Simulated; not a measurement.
# Levels of theory for the phonons of YbAl3 (Pm-3m)

Aim: how much do the phonons of YbAl3 (Pm-3m) hang on the functional and the potentials, and what does each cost?

Program: an electronic-structure code. Level of theory: DFT PBEsol, scalar-relativistic, plane waves, PAW; PAW set soft_1, in the first sound run; inputs show where later runs differ. Results are calculated unless marked as measured.

## Step 1: Set-up

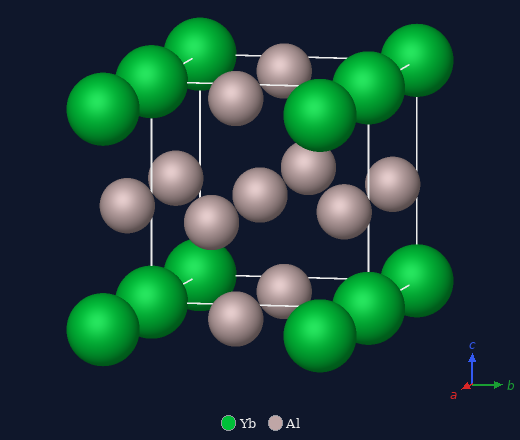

The starting structure, seen slightly off an axis (ytterbium green, aluminium light grey). 2×1×1 cells are drawn. Some periodic images of atoms are drawn too.

Structure file:

```cif
data_structure
_symmetry_space_group_name_H-M 'P 1'
_symmetry_Int_Tables_number 1
_cell_length_a 4.2921
_cell_length_b 4.2921
_cell_length_c 4.2921
_cell_angle_alpha 90.000
_cell_angle_beta 90.000
_cell_angle_gamma 90.000
_cell_volume 79.07
loop_
_atom_site_label
_atom_site_type_symbol
_atom_site_fract_x
_atom_site_fract_y
_atom_site_fract_z
_atom_site_occupancy
Yb1 Yb 0.00000 0.00000 0.00000 1
Al2 Al 0.00000 0.50000 0.50000 1
Al3 Al 0.50000 0.50000 0.00000 1
Al4 Al 0.50000 0.00000 0.50000 1
```

## Step 2: Bringing the structure to rest

Harmonic phonons are second derivatives at a point where the forces vanish, and they are wanted at zero stress, so atoms and cell are relaxed first.

Input file input.yaml:

```yaml
crystal:
  lattice:
    - [4.2921, 0.0, 0.0]
    - [0.0, 4.2921, 0.0]
    - [0.0, 0.0, 4.2921]
  atoms:
    - { symbol: Yb, position: [0.0, 0.0, 0.0] }
    - { symbol: Al, position: [0.0, 0.5, 0.5] }
    - { symbol: Al, position: [0.5, 0.5, 0.0] }
    - { symbol: Al, position: [0.5, 0.0, 0.5] }
kpoints:
  mp_grid: { grid: [10, 10, 10] }
hamiltonian:
  xc: pbesol
  pseudopotentials: { kind: paw, paw: { folder: soft_1 }, xc_functional: pbe }
scf:
  occupations: { method: gaussian, width: 0.1 }
output:
  forces: true
  stress: true
  eigenvalues: true
  write_density: true
  write_potential: true
  elf: true
  volumetric_format: npy
relax:
  adjacent_minimum: "off"
  f_tol: 0.005
  max_steps: 80
  cell: { stress_tol: 0.05 }
```

Run with:

```sh
> dft run input.yaml --threads 4 --pin off --max-ram 16384MiB --backend cpu --events-out ev --progress --plain --runs-dir out
```

Numbers of over 12 decimals in the logs are rounded to 6 here.

Log:

```text
Engine: dft, aarch64-unknown-linux-gnu
Pseudopotentials: kind: paw
Pseudopotential: Yb, paw, valence charge 24, recommended cutoff 420 eV (normal), soft_1/Yb.paw
Pseudopotential: Al, paw, valence charge 3, recommended cutoff 420 eV (normal), soft_1/Al.paw
Functional definition: PBEsol
  exchange = pbesol_x
  correlation = pbesol_c
Crystal: 4 atoms, lattice volume = 79.070 Å³
Basis set: ecut = 420 eV, 1551 PW (Γ), exchange–correlation on 60×60×60 points (8 copies of the dense FFT grid, shifted against one another)
Bands: 21, of which v1, the nominal top of the filled ones, is band 17 counted from 1 (16 counted from 0)
Symmetry: 48 space group operations
Space group: Pm-3m (ITA 221), of the structure as read, at distance tolerance 4.3e-5 Å
k-points: 56 of 1000
Non-local potential: Yb, projectors of the file, l = 0: 3, l = 1: 2, l = 2: 2, l = 3: 3
Non-local potential: Al, projectors of the file, l = 0: 2, l = 1: 2, l = 2: 1
PAW form: soft (Blöchl's): semilocal exchange-correlation on the pseudo side does not see the compensation charge
PAW frozen core: Yb, regenerated for the run's functional, and the local potential with it (the file was generated under x = pbe(κ = 0.804, μ = 0.219515), c = pbe(β = 0.066725))
PAW frozen core: Al, regenerated for the run's functional, and the local potential with it (the file was generated under x = pbe(κ = 0.804, μ = 0.219515), c = pbe(β = 0.066725))
PAW one-centre angular grid: Yb, 590 points (default); XC on 64 Gauss nodes
PAW one-centre angular grid: Al, 110 points (default); XC on 64 Gauss nodes
Initial density: superposition of atomic densities (chi_scale 0.1, normalization cell)
Initial wavefunctions: pseudopotential atomic-orbital guess
Functional: x = pbesol(κ = 0.804, μ = 0.123457), c = pbesol(β = 0.046)
SCF iter   1: F=—  HF=-15252.223870 eV  |F-HF|=—  |Δ(HF+E_count)|=         —  Δρ=8.68e-2  dr2=4.42e0  ethr=3.10e-3  ⟨swp⟩=6.8  Hψ=6629  notcnv=0
preconditioner: auto → Kerker (q_TF=auto, 2.359 Å⁻¹)  [metal: Δε(μ)=0.029 eV  Ē_g=3.958 eV  σ=0.100 eV  W_gap=0.16  n_scr=18 (ndim 8)  ℏωp=20.9 eV  f_vac=0.000  D(μ)=6.54/eV (n_scr^D=80)]
SCF iter   2: F=—  HF=-15251.962855 eV  |F-HF|=—  |Δ(HF+E_count)|=   2.61e-1  Δρ=3.68e-2  dr2=8.36e-1  ethr=3.10e-3  ⟨swp⟩=2.0  Hψ=1786  notcnv=0
SCF iter   3: F=—  HF=-15251.842007 eV  |F-HF|=—  |Δ(HF+E_count)|=   1.21e-1  Δρ=8.82e-3  dr2=5.86e-2  ethr=2.53e-3  ⟨swp⟩=1.4  Hψ=1205  notcnv=0  defer=2
SCF iter   4: F=—  HF=-15251.833422 eV  |F-HF|=—  |Δ(HF+E_count)|=   8.58e-3  Δρ=1.64e-3  dr2=2.52e-3  ethr=1.78e-4  ⟨swp⟩=1.8  Hψ=1857  notcnv=0  defer=9
SCF iter   5: F=—  HF=-15251.832840 eV  |F-HF|=—  |Δ(HF+E_count)|=   5.82e-4  Δρ=5.03e-4  dr2=2.11e-4  ethr=7.63e-6  ⟨swp⟩=2.3  Hψ=2032  notcnv=0  defer=8
SCF iter   6: F=—  HF=-15251.832845 eV  |F-HF|=—  |Δ(HF+E_count)|=   5.01e-6  Δρ=1.95e-4  dr2=5.15e-5  ethr=6.39e-7  ⟨swp⟩=2.0  Hψ=1491  notcnv=0  defer=8
SCF iter   7: F=—  HF=-15251.832871 eV  |F-HF|=—  |Δ(HF+E_count)|=   2.59e-5  Δρ=9.45e-5  dr2=5.54e-6  ethr=1.56e-7  ⟨swp⟩=2.0  Hψ=1762  notcnv=0  defer=8
SCF iter   8: F=—  HF=-15251.832867 eV  |F-HF|=—  |Δ(HF+E_count)|=   3.33e-6  Δρ=6.93e-5  dr2=2.93e-6  ethr=1.68e-8  ⟨swp⟩=2.0  Hψ=2095  notcnv=0  defer=8
SCF iter   9: F=—  HF=-15251.832867 eV  |F-HF|=—  |Δ(HF+E_count)|=   2.20e-7  Δρ=1.50e-5  dr2=1.70e-7  ethr=8.88e-9  ⟨swp⟩=1.0  Hψ=1161  notcnv=0  defer=8
SCF iter  10: F=-15251.832867 eV  HF=-15251.832867 eV  |F-HF|=2.35e-9  |Δ(HF+E_count)|=   6.64e-9  Δρ=2.56e-6  dr2=3.70e-9  ethr=3.03e-10  ⟨swp⟩=12.4  Hψ=10074  notcnv=0
SCF 1 converged in 10 iterations: F = -15251.832867 eV  dr2 = 3.70e-9
  greatest PAW one-centre occupation: 0.998 electrons in one spin orbital (limit 2), on the Yb atom at site 0 (counted from 0), in its partial waves of l = 0
relax step   1: F+E_penalty+E_count = -15251.83286706 eV  Δ(F+E_penalty+E_count) = +0.000e0 eV  max|allowed force component| = 1.352e-30 eV/Å  Δτ_max = 0.0000 Å  P = -5.129 GPa  Ω = 79.070 Å³  (10 SCF iters, dr2 threshold 1.00e-7 eV, accepted)
Crystal: 4 atoms, lattice volume = 70.069 Å³
Basis set: ecut = 420 eV, 1357 PW (Γ), exchange–correlation on 60×60×60 points (8 copies of the dense FFT grid, shifted against one another)
Initial density: handed on by an earlier stage of this run
Initial wavefunctions: those handed on with the density
SCF iter   1: F=—  HF=-15252.040885 eV  |F-HF|=—  |Δ(HF+E_count)|=         —  Δρ=6.71e-2  dr2=2.42e0  ethr=3.10e-3  ⟨swp⟩=7.5  Hψ=6755  notcnv=0
preconditioner: auto → Kerker (q_TF=auto, 2.407 Å⁻¹)  [metal: Δε(μ)=0.012 eV  Ē_g=8.497 eV  σ=0.100 eV  W_gap=0.07  n_scr=18 (ndim 8)  ℏωp=24.7 eV  f_vac=0.000  D(μ)=4.75/eV (n_scr^D=56)]
SCF iter   2: F=—  HF=-15251.942129 eV  |F-HF|=—  |Δ(HF+E_count)|=   9.88e-2  Δρ=2.77e-2  dr2=4.32e-1  ethr=3.10e-3  ⟨swp⟩=1.7  Hψ=1736  notcnv=0
SCF iter   3: F=—  HF=-15251.918837 eV  |F-HF|=—  |Δ(HF+E_count)|=   2.33e-2  Δρ=1.39e-2  dr2=1.13e-1  ethr=1.31e-3  ⟨swp⟩=1.2  Hψ=1189  notcnv=0  defer=2
SCF iter   4: F=—  HF=-15251.911600 eV  |F-HF|=—  |Δ(HF+E_count)|=   7.24e-3  Δρ=3.05e-3  dr2=7.16e-3  ethr=3.43e-4  ⟨swp⟩=1.4  Hψ=1293  notcnv=0  defer=6
SCF iter   5: F=—  HF=-15251.910729 eV  |F-HF|=—  |Δ(HF+E_count)|=   8.71e-4  Δρ=2.74e-4  dr2=6.54e-5  ethr=2.17e-5  ⟨swp⟩=2.1  Hψ=1752  notcnv=0  defer=6
SCF iter   6: F=—  HF=-15251.910593 eV  |F-HF|=—  |Δ(HF+E_count)|=   1.35e-4  Δρ=6.06e-4  dr2=2.01e-4  ethr=1.98e-7  ⟨swp⟩=2.2  Hψ=2115  notcnv=0  defer=6
SCF iter   7: F=—  HF=-15251.910578 eV  |F-HF|=—  |Δ(HF+E_count)|=   1.56e-5  Δρ=1.96e-4  dr2=2.57e-5  ethr=1.98e-7  ⟨swp⟩=2.0  Hψ=1578  notcnv=0  defer=7
SCF iter   8: F=—  HF=-15251.910577 eV  |F-HF|=—  |Δ(HF+E_count)|=   1.27e-6  Δρ=1.79e-5  dr2=5.25e-7  ethr=7.78e-8  ⟨swp⟩=1.0  Hψ=1163  notcnv=0  defer=7
SCF iter   9: F=—  HF=-15251.910575 eV  |F-HF|=—  |Δ(HF+E_count)|=   1.85e-6  Δρ=1.59e-5  dr2=1.39e-7  ethr=1.21e-9  ⟨swp⟩=15.2  Hψ=14101  notcnv=0
SCF iter  10: F=-15251.910575 eV  HF=-15251.910575 eV  |F-HF|=1.38e-9  |Δ(HF+E_count)|=   1.34e-7  Δρ=1.93e-6  dr2=1.44e-9  ethr=4.22e-10  ⟨swp⟩=11.5  Hψ=11152  notcnv=0
SCF 2 converged in 10 iterations: F = -15251.910575 eV  dr2 = 1.44e-9
  Residual-converged pass: ⟨swp⟩=1.1  Hψ=1403  notcnv=0  max |occ|·‖R‖ = 7.0e-9 eV (tolerance 1.0e-8 eV)  dr2=1.44e-9  dr2_onsite=8.68e-10  max |Δocc| = 1.4e-11
relax step   2: F+E_penalty+E_count = -15251.91057463 eV  Δ(F+E_penalty+E_count) = -7.771e-2 eV  max|allowed force component| = 1.035e-30 eV/Å  Δτ_max = 0.0000 Å  P = +3.362 GPa  Ω = 70.069 Å³  energy of the carried Pulay correction = +2.036e-3 eV  (10 SCF iters, dr2 threshold 4.00e-7 eV, accepted)
Crystal: 4 atoms, lattice volume = 73.376 Å³
Basis set: ecut = 420 eV, 1365 PW (Γ), exchange–correlation on 60×60×60 points (8 copies of the dense FFT grid, shifted against one another)
iter 1 solved again at ethr=6.33e-4 eV; its pass at ethr=3.10e-3 eV (dr2=2.09e-1 eV) is discarded
SCF iter   1: F=—  HF=-15251.958259 eV  |F-HF|=—  |Δ(HF+E_count)|=         —  Δρ=1.94e-2  dr2=2.10e-1  ethr=6.33e-4  ⟨swp⟩=1.0  Hψ=8089  notcnv=0
preconditioner: auto → Kerker (q_TF=auto, 2.388 Å⁻¹)  [metal: Δε(μ)=0.038 eV  Ē_g=8.661 eV  σ=0.100 eV  W_gap=0.21  n_scr=18 (ndim 8)  ℏωp=24.1 eV  f_vac=0.000  D(μ)=2.19/eV (n_scr^D=18)]
SCF iter   2: F=—  HF=-15251.940903 eV  |F-HF|=—  |Δ(HF+E_count)|=   1.74e-2  Δρ=5.70e-3  dr2=1.86e-2  ethr=6.33e-4  ⟨swp⟩=1.7  Hψ=1296  notcnv=0
SCF iter   3: F=—  HF=-15251.938653 eV  |F-HF|=—  |Δ(HF+E_count)|=   2.25e-3  Δρ=9.86e-4  dr2=7.44e-4  ethr=5.62e-5  ⟨swp⟩=1.7  Hψ=1489  notcnv=0
SCF iter   4: F=—  HF=-15251.938529 eV  |F-HF|=—  |Δ(HF+E_count)|=   1.24e-4  Δρ=3.38e-4  dr2=9.43e-5  ethr=2.25e-6  ⟨swp⟩=2.0  Hψ=1968  notcnv=0
SCF iter   5: F=—  HF=-15251.938593 eV  |F-HF|=—  |Δ(HF+E_count)|=   6.37e-5  Δρ=7.83e-5  dr2=7.74e-6  ethr=2.86e-7  ⟨swp⟩=2.0  Hψ=2109  notcnv=0
SCF iter   6: F=—  HF=-15251.938590 eV  |F-HF|=—  |Δ(HF+E_count)|=   3.23e-6  Δρ=1.06e-4  dr2=6.85e-6  ethr=2.35e-8  ⟨swp⟩=2.2  Hψ=2238  notcnv=0
SCF iter   7: F=—  HF=-15251.938588 eV  |F-HF|=—  |Δ(HF+E_count)|=   1.26e-6  Δρ=1.78e-5  dr2=1.80e-7  ethr=1.21e-9  ⟨swp⟩=11.1  Hψ=11558  notcnv=0
SCF iter   8: F=-15251.938588 eV  HF=-15251.938588 eV  |F-HF|=2.75e-8  |Δ(HF+E_count)|=   3.09e-7  Δρ=5.70e-6  dr2=2.05e-8  ethr=5.47e-10  ⟨swp⟩=11.8  Hψ=11732  notcnv=0
SCF 3 converged in 8 iterations: F = -15251.938588 eV  dr2 = 2.05e-8
  Residual-converged pass: ⟨swp⟩=1.1  Hψ=1408  notcnv=0  max |occ|·‖R‖ = 7.1e-9 eV (tolerance 1.0e-8 eV)  dr2=2.05e-8  dr2_onsite=7.93e-8  max |Δocc| = 6.8e-13
relax step   3: F+E_penalty+E_count = -15251.93858792 eV  Δ(F+E_penalty+E_count) = -2.801e-2 eV  max|allowed force component| = 6.245e-31 eV/Å  Δτ_max = 0.0000 Å  P = -0.421 GPa  Ω = 73.376 Å³  energy of the carried Pulay correction = +1.260e-3 eV  (8 SCF iters, dr2 threshold 4.00e-7 eV, accepted)
[...]
relax step   4: F+E_penalty+E_count = -15251.93921377 eV  Δ(F+E_penalty+E_count) = -6.258e-4 eV  max|allowed force component| = 3.246e-31 eV/Å  Δτ_max = 0.0000 Å  P = -0.027 GPa  Ω = 72.993 Å³  energy of the carried Pulay correction = +1.348e-3 eV  (6 SCF iters, dr2 threshold 4.00e-7 eV, accepted)
Initial wavefunctions: pseudopotential atomic-orbital guess (no wavefunctions were taken with the density)
iter 1 solved again at ethr=6.54e-8 eV; its pass at ethr=3.10e-3 eV (dr2=2.16e-5 eV) is discarded
SCF iter   1: F=—  HF=-15251.938058 eV  |F-HF|=—  |Δ(HF+E_count)|=         —  Δρ=4.63e-5  dr2=3.10e-7  ethr=6.54e-8  ⟨swp⟩=4.7  Hψ=11618  notcnv=0
preconditioner: auto → Kerker (q_TF=auto, 2.390 Å⁻¹)  [metal: Δε(μ)=0.014 eV  Ē_g=8.571 eV  σ=0.100 eV  W_gap=0.08  n_scr=18 (ndim 8)  ℏωp=24.2 eV  f_vac=0.000  D(μ)=2.31/eV (n_scr^D=18)]
SCF iter   2: F=—  HF=-15251.938073 eV  |F-HF|=—  |Δ(HF+E_count)|=   1.45e-5  Δρ=4.56e-5  dr2=8.35e-7  ethr=9.39e-10  ⟨swp⟩=3.1  Hψ=2597  notcnv=0
SCF iter   3: F=—  HF=-15251.938072 eV  |F-HF|=—  |Δ(HF+E_count)|=   2.88e-7  Δρ=1.74e-5  dr2=1.85e-7  ethr=9.39e-10  ⟨swp⟩=2.0  Hψ=2115  notcnv=0
SCF iter   4: F=—  HF=-15251.938072 eV  |F-HF|=—  |Δ(HF+E_count)|=   3.09e-8  Δρ=5.19e-6  dr2=1.62e-8  ethr=5.61e-10  ⟨swp⟩=2.0  Hψ=1611  notcnv=0
SCF iter   5: F=—  HF=-15251.938072 eV  |F-HF|=—  |Δ(HF+E_count)|=   3.07e-9  Δρ=1.15e-6  dr2=2.90e-10  ethr=4.90e-11  ⟨swp⟩=2.7  Hψ=2079  notcnv=0
SCF iter   6: F=-15251.938072 eV  HF=-15251.938072 eV  |F-HF|=3.64e-12  |Δ(HF+E_count)|=  2.89e-10  Δρ=1.55e-7  dr2=1.21e-11  ethr=1.00e-12  ⟨swp⟩=7.4  Hψ=8996  notcnv=0
SCF 5 converged in 6 iterations: F = -15251.938072 eV  dr2 = 1.21e-11
relax step   5: F+E_penalty+E_count = -15251.93807238 eV  Δ(F+E_penalty+E_count) = +1.141e-3 eV  max|allowed force component| = 4.273e-31 eV/Å  Δτ_max = 0.0000 Å  P = -0.038 GPa  Ω = 72.993 Å³  stress off target by 3.78e-2 GPa  SCF on the basis re-selected at this cell (its energy is not comparable with the rows above)  (6 SCF iters)
basis re-selected at this cell: Δ(F+E_penalty+E_count) = +1.141e-3 eV, ΔP = -0.011 GPa vs the last step (what re-selecting the basis moved, of the pressure what is left beyond the Pulay correction that the steps carried, after the strain that the cell walked since its last selection, with what the two solves' SCF thresholds leave and, on support functions, any second-order correction that the steps lacked; it is no m [...]
SCF converged after 6 iterations
Free energy (F): -15251.938072 eV
Harris-Foulkes:  -15251.938072 eV  (|F-HF|=3.64e-12)
Internal energy: -15251.926502 eV  (E = F + TS)
E sigma→0 (E₀):  -15251.932287 eV
Entropy (-TS):   -0.011570 eV (-2.893 meV/atom)
Fermi energy:    10.168031 eV
--- Per-component energies (eV) ---
  E_band       = 47.391699
  E_kinetic    = 424.792288
  E_local      = -7495.877545  (includes V_loc(G=0)·N_el)
  E_nonlocal   = 964.352902
  E_hartree    = 3325.440438
  E_xc         = -277.311427
  E_vxc        = -281.775203  (∫ρ·V_xc dr)
  E_paw        = -8759.299111  (= ΣΔE_a)
  E_vpaw       = -214.981756  (= ΣTr[D̂ρ^β])
  E_aug_tail   = 0.000007  (compensation charges beyond the density's cutoff)
  E_ewald      = -3435.208689
  E_core_change = 1.184635  (= ΣΔE_core)
  E_smearing   = -0.011570  (= −TS)
  E_closure    = -0.000000  (closes the sum)
  Σ components = -15251.938072   (vs F -15251.938072, Δ=0.00e0)
--- Forces (eV/Å), atoms counted from 1 ---
  atom   1  Yb    -0.00000000    -0.00000000     0.00000000
  atom   2  Al    -0.00000000    -0.00000000    -0.00000000
  atom   3  Al     0.00000000    -0.00000000    -0.00000000
  atom   4  Al     0.00000000    -0.00000000     0.00000000
  max |Σ_I F_I| component: 6.57e-31 eV/Å
--- Stress (GPa, compression-positive) ---
       -0.037763       0.000000       0.000000
        0.000000      -0.037763      -0.000000
        0.000000      -0.000000      -0.037763
  P = ⅓ Tr σ = -0.0378 GPa (-0.378 kbar)
--- Band table (eV; the first three rows and the last of 56) ---
  k-point 0: bands = [... 13 lower, 9.7356, 9.9849, 9.9849, 9.9849, 11.8097, 12.9190, 12.9190, 12.9190]
  k-point 1: bands = [... 13 lower, 9.7335, 9.9655, 9.9655, 10.0201, 12.2679, 12.7182, 12.7182, 12.9727]
  k-point 2: bands = [... 13 lower, 9.7281, 9.9098, 9.9098, 10.2432, 12.3771, 12.3771, 13.1232, 13.2978]
  k-point 55: bands = [... 13 lower, 9.7318, 9.7691, 9.7691, 9.7691, 9.8046, 11.4617, 15.5320, 15.5320]
--- Relaxed structure (4 steps of the walk, 4 accepted, 1 SCFs on fresh bases) ---
  F+E_penalty+E_count = -15251.93807238 eV   max|allowed force component| = 4.273e-31 eV/Å   (the final SCF, on the basis selected at the relaxed cell)
  cell:  # Å, volume = 72.9926 Å³
    - [4.179198, 0, 0]
    - [0, 4.179198, 0]
    - [0, 0, 4.179198]
  atoms:
    - { symbol: Yb, position: [0, 0, 0] }
    - { symbol: Al, position: [0, 0.5, 0.5] }
    - { symbol: Al, position: [0.5, 0.5, 0] }
    - { symbol: Al, position: [0.5, 0, 0.5] }
```

Elapsed: 11 s, on 4 threads of Arm Neoverse V2, shared host; peak memory 0.43 GiB.

Relaxation path:

```tsv
step	energy less that of the first step (eV)	largest force component (eV/Å)	pressure (GPa)	volume (Å³)
1	0.0000	0.0000	-5.13	79.07
2	-0.0777	0.0000	3.36	70.07
3	-0.1057	0.0000	-0.42	73.38
4	-0.1063	0.0000	-0.03	72.99
5*	-0.1052	0.0000	-0.04	72.99
```

Relaxation steps marked * repeat the geometry before them on a plane-wave basis chosen anew for their cell, so energy and pressure can jump there.

Forces are held to the 48 operations that the run works with; a distortion that breaks them can't arise in this run.

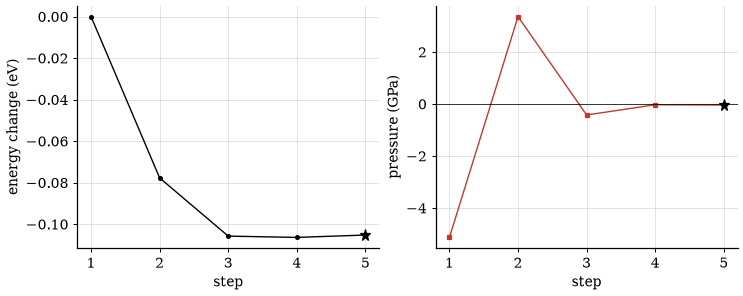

Energy and pressure along the relaxation. Stars mark steps on a basis chosen anew.

```tsv
conventional cell, symmetrised	before	after	change
a (Å)	4.292	4.179	-2.6 %
b (Å)	4.292	4.179	-2.6 %
c (Å)	4.292	4.179	-2.6 %
volume (Å³/atom)	19.77	18.25	-7.7 %
```

Final coordinates:

```xyz
4
Lattice="4.1792 0.0000 0.0000 0.0000 4.1792 0.0000 0.0000 0.0000 4.1792" Properties=species:S:1:pos:R:3 pbc="T T T"
Yb    0.0000    0.0000    0.0000
Al    0.0000    2.0896    2.0896
Al    2.0896    2.0896    0.0000
Al    2.0896    0.0000    2.0896
```

Numbers from this step:

* pressure: -0.03776 GPa
* volume per atom: 18.25 Å³
* gap on the k-mesh: 0 eV

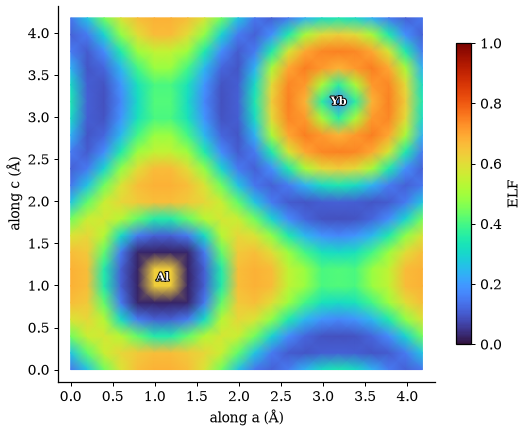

ELF in the ac plane at fractional y = 0.000, with atoms of Yb and Al within 0.2 Å of it. It is the smooth field of the valence electrons, not physical close to the nuclei. The map starts off the cell's origin, so that atoms lie inside it.

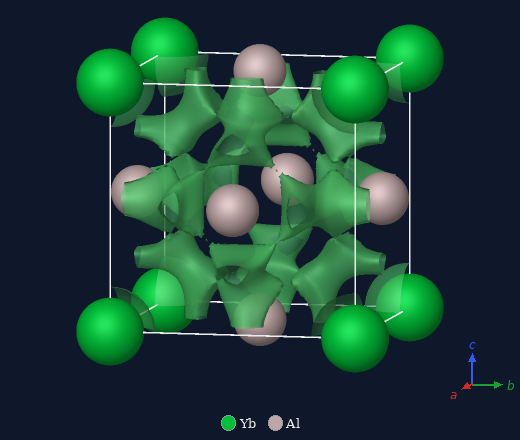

Surface of ELF = 0.67.

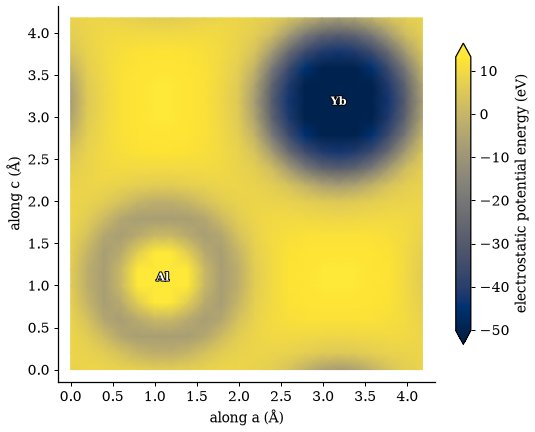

Electrostatic potential energy in the ac plane at fractional y = 0.000, with atoms of Yb and Al within 0.2 Å of it. With pseudopotentials it is smooth inside the atoms' cores, unlike the true potential. The map starts off the cell's origin, so that atoms lie inside it.

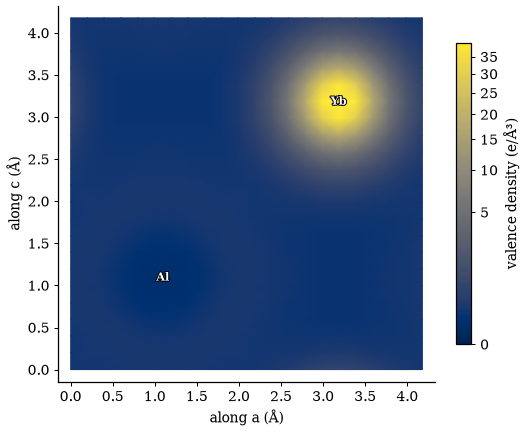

Valence density in the ac plane at fractional y = 0.000, with atoms of Yb and Al within 0.2 Å of it. It is the smooth field of the valence electrons, not physical close to the nuclei. The map starts off the cell's origin, so that atoms lie inside it. The colour scale is stretched toward low values.

In this step the volume went from 19.77 to 18.25 Å³/atom.

(Part 1 of 2 ends here.)

[Logs are printed without paths, hosts, clocks, repeated set-up lines and the standing remarks that a program may print on its own settings, such as how far it seeks lower states.]

[Hosts, paths, dates, database ids (printed as entryN), source tags and the programs' standing remarks are cut or masked in the printed files.]
